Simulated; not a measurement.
# Electron bands of WS₂

WS₂ (space group P6̄m2, No. 187); a = 3.184 Å and c = 16.951 Å. The bands below were calculated with the PBEsol functional (a plane-wave cutoff of 1007 eV and 12 × 12 × 2 k-points). Dots are the computed points. Zero is the top of the valence band.

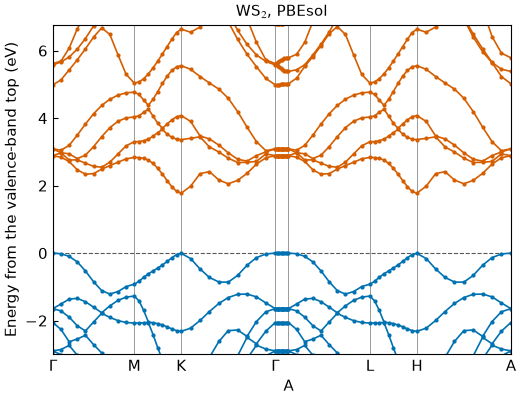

Along this path the valence-band top lies at Γ and A and the conduction-band bottom at K and H. The gap is 1.78 eV, only 8 meV less than the smallest vertical one. Another maximum, at K and H, lies only 8 meV lower. Gaps from PBEsol tend to fall short of measured ones, often by a third or more. No spin–orbit coupling is included, which for W changes the bands noticeably.

| point | highest filled (eV) | lowest empty (eV) | difference (eV) |
| --- | --- | --- | --- |
| Γ | 0.00 | 2.89 | 2.89 |
| M | −0.92 | 2.84 | 3.76 |
| K | −0.01 | 1.78 | 1.78 |
| A | 0.00 | 2.89 | 2.89 |
| L | −0.92 | 2.84 | 3.76 |
| H | −0.01 | 1.78 | 1.78 |

The run (SCF and bands, PBEsol, WS2, 3 atoms, k-mesh 12×12×2, cutoff 1006.8 eV) took 60 s on 4 threads of Arm Neoverse V1, shared host.
